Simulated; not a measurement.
Run report: Pt32Te31S, single-point calculation (part 1 of 2)

- system: Pt32Te31S (defect cell, 64 atoms in the cell)
- method: DFT PBE, scalar-relativistic, plane waves, PAW, spin-polarised

The structure derives from an entry of the Crystallography Open Database.

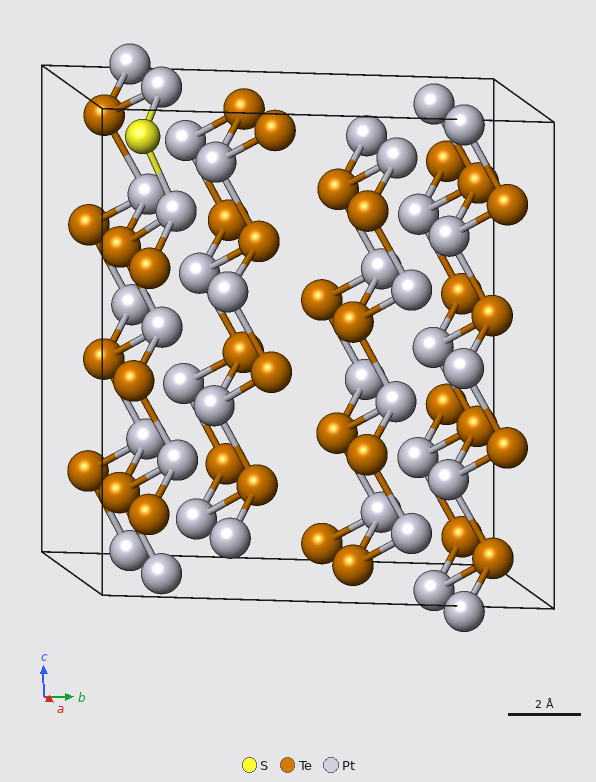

*The structure as given in the input (ball-and-stick view of the cell of the calculation, seen slightly off an axis). An atom can appear more than once, as a periodic image.*

### Input
```yaml
crystal:
  lattice:
    - [3.963132, 6.864345, 0.0]
    - [0.0, -2.288115, -13.322067]
    - [-11.889397, 6.864346, 0.0]
  atoms:
    - { symbol: S, position: [0.7762732599, 0.1190867208, 0.9263817646] }
    - { symbol: Te, position: [0.2723870829, 0.1017181644, 0.9245599007] }
    - { symbol: Te, position: [0.5252180952, 0.1032405038, 0.6764584239] }
    - { symbol: Te, position: [0.3983839553, 0.6025824034, 0.7975523489] }
    - { symbol: Te, position: [0.0213880808, 0.1016409052, 0.6768029548] }
    - { symbol: Te, position: [0.8985665639, 0.6009150317, 0.7976327879] }
    - { symbol: Te, position: [0.2723367219, 0.1008159904, 0.4232819692] }
    - { symbol: Te, position: [0.1478256898, 0.5999260562, 0.5476667253] }
    - { symbol: Te, position: [0.7732277758, 0.0995633109, 0.4231279562] }
    - { symbol: Te, position: [0.6490055497, 0.6017723042, 0.5471972125] }
    - { symbol: Te, position: [0.0207162583, 0.0996937301, 0.1707455179] }
    - { symbol: Te, position: [0.8983698722, 0.599106203, 0.2966216067] }
    - { symbol: Te, position: [0.5242787259, 0.1013618165, 0.1714185887] }
    - { symbol: Te, position: [0.3985798918, 0.6000481193, 0.2964467803] }
    - { symbol: Te, position: [0.6482529872, 0.6017186279, 0.0471390378] }
    - { symbol: Te, position: [0.1483856931, 0.6001483209, 0.0471464827] }
    - { symbol: Te, position: [0.8522254605, 0.4018493769, 0.9533737956] }
    - { symbol: Te, position: [0.3512720664, 0.4006460052, 0.9527035443] }
    - { symbol: Te, position: [0.601902875, 0.3999196108, 0.7029231547] }
    - { symbol: Te, position: [0.4785207022, 0.9019185422, 0.826176411] }
    - { symbol: Te, position: [0.1026592304, 0.3997480692, 0.7019316107] }
    - { symbol: Te, position: [0.9777298586, 0.8993709149, 0.8260218451] }
    - { symbol: Te, position: [0.3522841083, 0.3988249458, 0.4526151217] }
    - { symbol: Te, position: [0.228041672, 0.8991780606, 0.5759776856] }
    - { symbol: Te, position: [0.8499837341, 0.3939308663, 0.4560021718] }
    - { symbol: Te, position: [0.726726114, 0.8993411806, 0.5756383038] }
    - { symbol: Te, position: [0.1037081783, 0.3944978287, 0.201207688] }
    - { symbol: Te, position: [0.9771749951, 0.8989053422, 0.3261827177] }
    - { symbol: Te, position: [0.5953909653, 0.3966666984, 0.2014196784] }
    - { symbol: Te, position: [0.4772062277, 0.899327777, 0.3256756064] }
    - { symbol: Te, position: [0.7269319641, 0.9008869704, 0.0768902896] }
    - { symbol: Te, position: [0.2281857686, 0.8996392422, 0.0766806092] }
    - { symbol: Pt, position: [0.6728707522, 0.695678733, 0.8891202658] }
    - { symbol: Pt, position: [0.171905809, 0.695961985, 0.8900378027] }
    - { symbol: Pt, position: [0.4224918662, 0.6952039663, 0.6389293291] }
    - { symbol: Pt, position: [0.2961812508, 0.195782587, 0.7670039493] }
    - { symbol: Pt, position: [0.922516502, 0.6947249787, 0.6398785649] }
    - { symbol: Pt, position: [0.7960768613, 0.1905590927, 0.7765519002] }
    - { symbol: Pt, position: [0.1715653817, 0.6931702919, 0.3891493398] }
    - { symbol: Pt, position: [0.0457161976, 0.1931432007, 0.51728479] }
    - { symbol: Pt, position: [0.6728760472, 0.6934240664, 0.3881548545] }
    - { symbol: Pt, position: [0.5467405747, 0.1928069944, 0.5159136194] }
    - { symbol: Pt, position: [0.9227302522, 0.6942895815, 0.1394994968] }
    - { symbol: Pt, position: [0.7966531749, 0.1936624696, 0.2650334548] }
    - { symbol: Pt, position: [0.4215017709, 0.6947946008, 0.1385952498] }
    - { symbol: Pt, position: [0.2954500423, 0.1927705529, 0.2639153391] }
    - { symbol: Pt, position: [0.5578996683, 0.1902058645, 0.0102243753] }
    - { symbol: Pt, position: [0.0325409888, 0.1906872155, 0.010742779] }
    - { symbol: Pt, position: [0.9529562472, 0.8069420924, 0.9852123582] }
    - { symbol: Pt, position: [0.4548290702, 0.8071728993, 0.983771989] }
    - { symbol: Pt, position: [0.7038255521, 0.8070104693, 0.7342344564] }
    - { symbol: Pt, position: [0.5775495057, 0.307750466, 0.8611972524] }
    - { symbol: Pt, position: [0.2049184093, 0.8065360121, 0.73476991] }
    - { symbol: Pt, position: [0.0784059516, 0.3078227624, 0.8609676532] }
    - { symbol: Pt, position: [0.4536185813, 0.805394366, 0.4832558514] }
    - { symbol: Pt, position: [0.3287332765, 0.3050491008, 0.6105385071] }
    - { symbol: Pt, position: [0.9538698478, 0.8052921712, 0.4844607257] }
    - { symbol: Pt, position: [0.8262344176, 0.3006904742, 0.6164528885] }
    - { symbol: Pt, position: [0.2035080253, 0.8052448104, 0.2343943726] }
    - { symbol: Pt, position: [0.0777128183, 0.3035982389, 0.3613332653] }
    - { symbol: Pt, position: [0.7032688248, 0.8055504281, 0.2337318152] }
    - { symbol: Pt, position: [0.5772217326, 0.3040093664, 0.3603335499] }
    - { symbol: Pt, position: [0.8263177462, 0.3061645733, 0.1102735115] }
    - { symbol: Pt, position: [0.3259386569, 0.2985363226, 0.1050837675] }
magnetization:
  spin_polarized: true
basis:
  ecutwfc: 420
  fft_grid_basis: typed
kpoints:
  mp_grid: { grid: [2, 1, 1] }
hamiltonian:
  xc: pbe
  pseudopotentials: { kind: paw }
scf:
  occupations: { method: gaussian, width: 0.05 }
  n_extra_bands: 23
output:
  forces: true
  stress: false
  eigenvalues: true
  bader: false
  write_density: false
  volumetric_format: npy
  populations: true
  band_densities:
    - { e_range: [-0.25, 0.25] }
    - { e_range: [-1.2, 0.0] }
    - { e_range: [0.0, 1.2] }
  dos:
    e_range: [-30, 8]
    de: 0.02
    method: { smearing: { sigma: 0.03, scheme: gaussian } }
    projected: { site_lists: { Pt: [Pt], S: [S], Te: [Te] } }
checkpoint:
  read: start.run
  write: ck
  compress: false
  write_wavefunctions: false
  write_every: 100000
```

Machine: 8 threads of Intel Xeon (Sapphire Rapids), 32 GiB of memory available, shared host.

Command:
```bash
dft run input.yaml --threads 8 --pin off --max-ram 16384MiB --backend cpu --events-out ev --progress --plain --runs-dir out
```

### Output
```
Warning: checkpoint.read: spin seed differs: saved 18f001aba05e…, current ec00cef56297…; the loaded state replaces the seed-built initial guess (but the starting_ns of a DFT+U solve that opens without the state's occupation matrices), so the run may converge into the producing seed's basin, or, where the symmetry group that follows from this deck's starting moments and starting_ns does not hold the saved magnetisation, lose that magnetisation at its first build. Where atoms have moved since the state was saved, this difference can also decide whether moments are moved with them. A self-consistent run of this deck without the state starts from its starting moments and, under a DFT+U term, its starting_ns
scf.n_extra_bands = 23 over 539 filled bands (N_el = 1078.0): the run solves 562 bands
Engine: dft, x86_64-unknown-linux-gnu
Pseudopotentials: kind: paw
Pseudopotential: S, paw, valence charge 6, recommended cutoff 420 eV (normal), S.paw
Pseudopotential: Te, paw, valence charge 16, recommended cutoff 420 eV (normal), Te.paw
Pseudopotential: Pt, paw, valence charge 18, recommended cutoff 420 eV (normal), Pt.paw
Functional definition: PBE
  parameter kappa = 0.804
  parameter beta = 0.06672455060314922
  exchange = pbe_x(kappa = kappa, mu = beta*pi^2/3)
  correlation = pbe_c(beta = beta)
Crystal: 64 atoms, lattice volume = 1449.670 Å³
Basis set: ecut = 420 eV, 28355 PW (Γ), exchange–correlation on 108×192×192 points (8 copies of the dense FFT grid, shifted against one another)
Bands: 562, of which v1, the nominal top of the filled ones, is band 539 counted from 1 (538 counted from 0)
Symmetry: 1 space group operations
Space group: P1 (ITA 1), of the structure as read, at distance tolerance 1.1e-4 Å
k-points: 2
Non-local potential: S, projectors of the file, l = 0: 2, l = 1: 2, l = 2: 2
Non-local potential: Te, projectors of the file, l = 0: 2, l = 1: 2, l = 2: 2, l = 3: 2
Non-local potential: Pt, projectors of the file, l = 0: 3, l = 1: 2, l = 2: 2, l = 3: 1
PAW form: soft (Blöchl's): semilocal exchange-correlation on the pseudo side does not see the compensation charge
PAW one-centre angular grid: S, 110 points (default); XC on 64 Gauss nodes
PAW one-centre angular grid: Te, 590 points (default); XC on 64 Gauss nodes
PAW one-centre angular grid: Pt, 590 points (default); XC on 64 Gauss nodes
Initial density: read from a saved state, or passed on in memory by an earlier SCF of this step, an earlier step, the calling program or the single point that the run made first
Stability of the state it starts from, as read at its close in the collinear treatment: not read negative (Ritz values of 1 − χ₀K, real part plus size of imaginary part, from 1.2 to 1.3, by its mixing steps under no symmetry); its run was given moments
Initial wavefunctions: pseudopotential atomic-orbital guess
Functional: x = pbe(κ = 0.804, μ = 0.2195149727645171), c = pbe(β = 0.06672455060314922)
iter 1 solved again at ethr=5.89e-8 eV; its pass at ethr=3.10e-3 eV (dr2=6.35e-4 eV) is discarded
SCF iter   1: F=—  HF=-618038.442238 eV  |F-HF|=—  |Δ(HF+E_count)|=         —  Δρ=7.63e-7 (↑7.63e-7 ↓7.63e-7)  dr2=7.31e-8  dr2_m=6.67e-13  M=0.000 μB ∫|m|=0.000 μB  β_m=0.30  ethr=5.89e-8  ⟨swp⟩=4.5  Hψ=16610  notcnv=0
eigensolver tolerance schedule: the retry pair's looser diagonalisation over-reported the residual by 8682.09 of it (diagonalisation noise at 0.20 of the residual, at the tolerance the schedule requests for it); recorded, not acted on — ethr = c·dr2/N_el stays at c = 1.0e-1
preconditioner: auto → Kerker (q_TF=auto, 2.597 Å⁻¹)  [metal: Δε(μ)=0.029 eV  Ē_g=5.399 eV  σ=0.050 eV  W_gap=0.31  n_scr=426 (ndim 8)  ℏωp=22.1 eV  f_vac=0.016  D(μ)=29.97/eV (n_scr^D=172)]
spin=Collinear: Kerker preconditioning applied to the charge; magnetization (m = ρ↑ − ρ↓) channel mixes plain (no charge-response kernel on spin).
SCF iter   2: F=—  HF=-618038.442847 eV  |F-HF|=—  |Δ(HF+E_count)|=   6.09e-4  Δρ=4.95e-7 (↑4.95e-7 ↓4.94e-7)  dr2=3.41e-8  dr2_m=1.69e-13  M=0.000 μB ∫|m|=0.000 μB  β_m=0.54  ethr=6.78e-12  ⟨swp⟩=6.5  Hψ=9312  notcnv=0
SCF iter   3: F=-618038.442847 eV  HF=-618038.442847 eV  |F-HF|=1.16e-9  |Δ(HF+E_count)|=   2.68e-9  Δρ=2.44e-7 (↑2.43e-7 ↓2.44e-7)  dr2=1.09e-8  dr2_m=4.82e-14  M=-0.000 μB ∫|m|=0.000 μB  ethr=3.16e-12  ⟨swp⟩=1.0  Hψ=5544  notcnv=0
SCF 1 converged in 3 iterations: F = -618038.442847 eV  dr2 = 1.09e-8
  greatest PAW one-centre occupation: 1.000 electrons in one spin orbital (limit 2), on the Pt atom at site 37 (counted from 0), in its partial waves of l = 0
NSCF: frozen V_eff on 2 k-points
SCF converged after 3 iterations
Stability not told: the check came to no verdict; the value that it reports is 5.7e-1 (residual 1.5e-6): no lower mode is shown, and none is ruled out
Magnetization: -0.0000 μB (539.0000 up, 539.0000 down)
Absolute magnetization: 0.0000 μB (∫|ρ↑−ρ↓|, with the PAW one-centre terms)
Spin contamination: 0.0000 ħ² per cell (⟨S²⟩ above its minimum at these occupations)
Per-site moments (μB) at R_I (Å): [(-1.5958058141694208e-8, 0.9657292072197978), (1.7561195065775024e-9, 1.0698160467719102), (-3.3362816818974014e-9, 1.0712239863959259), (-4.056952874140659e-9, 1.0707259710844705), (6.035339183619171e-9, 1.0718299847887007), (-4.607817667064527e-10, 1.0700204760992984), (-1.7503113299379022e-9, 1.0724190771483668), (1.19377710984599e-9, 1.0720858489247953), (-8.121454886174154e-10, 1.0725933070399962), (1.1856173758607547e-9, 1.069893864311286), (1.3499209369215124e-9, 1.0733196778490837), (8.241270790582765e-9, 1.0711182740688825), (4.736168521363681e-10, 1.0730203460026593), (2.718195368409768e-9, 1.0733794541740407), (6.568600564721873e-11, 1.0717980602121036), (5.718858549563318e-10, 1.0730062010297956), (-2.053291806821641e-9, 1.0715933672946496), (-3.6600590952243468e-9, 1.070058032603482), (-5.131799389499181e-9, 1.0676225247817777), (1.3244288705973149e-9, 1.0721066553977778), (1.890142403241417e-9, 1.0706881215401935), (5.4864605205686845e-9, 1.0729818968434082), (-4.4203180488706596e-10, 1.0707545540242962), (-5.00231861045363e-10, 1.071626558755905), (5.778102190294772e-9, 1.0769211094047026), (1.603532631044042e-9, 1.069707941530119), (3.4672291246156017e-9, 1.0731145421050576), (-6.752675848841222e-10, 1.072018754610069), (5.369138138323171e-10, 1.0724033902443204), (-5.536645682260179e-9, 1.0695343723626316), (2.0674927312346235e-9, 1.0702053261664144), (-2.1636873555650695e-10, 1.0716170821100008), (-3.429279822010189e-9, 1.0717980602121036), (-4.432659405632493e-9, 1.0730062010297956), (-2.6400908748375616e-9, 1.0707259710844705), (-4.913236548883058e-10, 1.0698160467719102), (-7.743238943354128e-9, 1.0700204760992984), (-9.139274130407574e-9, 0.9657292072197978), (1.7625811808174031e-9, 1.0720858489247953), (-7.388625731419343e-9, 1.0718299847887007), (1.5515132065069128e-9, 1.069893864311286), (-3.884852809392265e-9, 1.0712239863959259), (-2.942743670213115e-9, 1.0711182740688825), (-4.86661621401514e-9, 1.0725933070399962), (-6.156100406202948e-10, 1.0733794541740407), (-7.559389666130976e-9, 1.0724190771483668), (-1.3178592401079126e-8, 0.9713987469905951), (-1.1924065371407571e-8, 0.9794487229479963), (-4.215712647550572e-9, 1.0729818968434082), (-3.0700351086225352e-9, 1.0721066553977778), (2.877920437182859e-9, 1.069707941530119), (-1.017055745387187e-8, 1.0676225247817777), (1.2234976180092107e-9, 1.071626558755905), (-2.1950566783649755e-9, 1.0706881215401935), (-1.7769596645187754e-9, 1.0695343723626316), (1.7295451260730987e-9, 1.0707545540242962), (-6.259612494244358e-9, 1.072018754610069), (-3.7951553549697285e-9, 1.0756472586806929), (-2.225673978719792e-9, 1.0716170821100008), (3.4450631647754457e-9, 1.0731145421050576), (-7.275354351219405e-9, 1.0702053261664144), (2.9322387098504135e-9, 1.0724033902443204), (-1.9688667937384382e-9, 1.0715933672946496), (-6.824157132659132e-10, 1.070058032603482)]
Free energy (F): -618038.442847 eV
Harris-Foulkes:  -618038.442847 eV  (|F-HF|=1.16e-9)
Internal energy: -618038.405379 eV  (E = F + TS)
E sigma→0 (E₀):  -618038.424113 eV
Entropy (-TS):   -0.037468 eV (-0.585 meV/atom)
Fermi energy:    14.365535 eV
--- Per-component energies (eV) ---
  E_band       = -14730.349656
  E_kinetic    = 26168.925200
  E_local      = -110611.848029  (includes V_loc(G=0)·N_el)
  E_nonlocal   = -3206.040280
  E_hartree    = 53507.348959
  E_xc         = -12351.569430
  E_vxc        = -13040.392195  (∫ρ·V_xc dr)
  E_paw        = -447682.671389  (= ΣΔE_a)
  E_vpaw       = -21055.715807  (= ΣTr[D̂ρ^β])
  E_aug_tail   = 0.000103  (compensation charges beyond the density's cutoff)
  E_ewald      = -123862.550513
  E_smearing   = -0.037468  (= −TS)
  E_closure    = 0.000000  (closes the sum)
  Σ components = -618038.442847   (vs F -618038.442847, Δ=0.00e0)
--- Forces (eV/Å), atoms counted from 1 ---
  atom   1  S     -0.00428417     0.01305671    -0.02777003
  atom   2  Te    -0.00287610     0.00795608    -0.00180848
  atom   3  Te    -0.00795236     0.01076356    -0.00755882
  atom   4  Te     0.00461268     0.00303925     0.01572247
  atom   5  Te    -0.01260696     0.00660223    -0.01059201
  atom   6  Te     0.00650042     0.00261182     0.01863034
  atom   7  Te    -0.00512351     0.00605428    -0.00647630
  atom   8  Te     0.00348394     0.00331476     0.01848642
  atom   9  Te     0.00567561     0.00443838     0.00138366
  atom  10  Te     0.00486231     0.00311687     0.00979237
  atom  11  Te     0.00727172     0.00320235    -0.00512553
  atom  12  Te     0.01304079    -0.00152553     0.00105470
  atom  13  Te     0.00732511     0.00291200    -0.00745625
  atom  14  Te     0.01166712     0.00182028     0.01311568
  atom  15  Te     0.01485345     0.00677917     0.01389050
  atom  16  Te     0.01074542    -0.00588682     0.01518668
  atom  17  Te     0.00062130     0.00462902    -0.00786400
  atom  18  Te    -0.00081669    -0.00503113     0.00200060
  atom  19  Te    -0.01141625    -0.00485086    -0.01064170
  atom  20  Te    -0.00642661    -0.00431425     0.01013153
  atom  21  Te    -0.01238277     0.00504708    -0.00762483
  atom  22  Te    -0.00834981    -0.00152220     0.00913169
  atom  23  Te    -0.00807677    -0.00926623    -0.01495851
  atom  24  Te     0.00014069    -0.00159075     0.00744620
  atom  25  Te    -0.02838266     0.00978910    -0.00033659
  atom  26  Te    -0.00259009    -0.00169232     0.00136938
  atom  27  Te     0.00945970     0.00662859    -0.00432069
  atom  28  Te     0.00241146    -0.00922582    -0.00051244
  atom  29  Te    -0.00898270    -0.02558252    -0.01107764
  atom  30  Te     0.00610686    -0.00205635     0.00155296
  atom  31  Te     0.00094774    -0.00914892     0.00169261
  atom  32  Te    -0.00099317    -0.00163762     0.00211204
  atom  33  Pt    -0.00694854     0.00755060    -0.01516724
  atom  34  Pt     0.00065290     0.00922033    -0.01059833
  atom  35  Pt    -0.00162581     0.01216854    -0.00734774
  atom  36  Pt    -0.00009734     0.00318727     0.01493061
  atom  37  Pt    -0.00094870     0.00634889    -0.01666991
  atom  38  Pt     0.02136689    -0.00547743    -0.00135360
  atom  39  Pt    -0.00797460     0.00788452    -0.01075514
  atom  40  Pt     0.00363016     0.01583832     0.00255737
  atom  41  Pt    -0.01199966     0.01614059    -0.00980396
  atom  42  Pt    -0.01160998    -0.00032059     0.00034724
  atom  43  Pt    -0.00474650     0.00330079    -0.00721957
  atom  44  Pt     0.01080793    -0.00647760    -0.00092291
  atom  45  Pt    -0.01118450     0.01304794    -0.01262656
  atom  46  Pt     0.00667458     0.01003921     0.00617448
  atom  47  Pt    -0.00915986     0.01064298     0.00364256
  atom  48  Pt     0.00530332    -0.00808970     0.01188041
  atom  49  Pt    -0.00532506    -0.01000702    -0.00684926
  atom  50  Pt    -0.00345841     0.00430956    -0.00769035
  atom  51  Pt    -0.00310278     0.00096085    -0.00829164
```

Run time: the run behind this (64 atoms in its input, 3 SCF iterations) took 5.4 min (wall time) on 8 threads of Intel Xeon Platinum 8488C (Sapphire Rapids). The machine was shared, and the program was a development build.
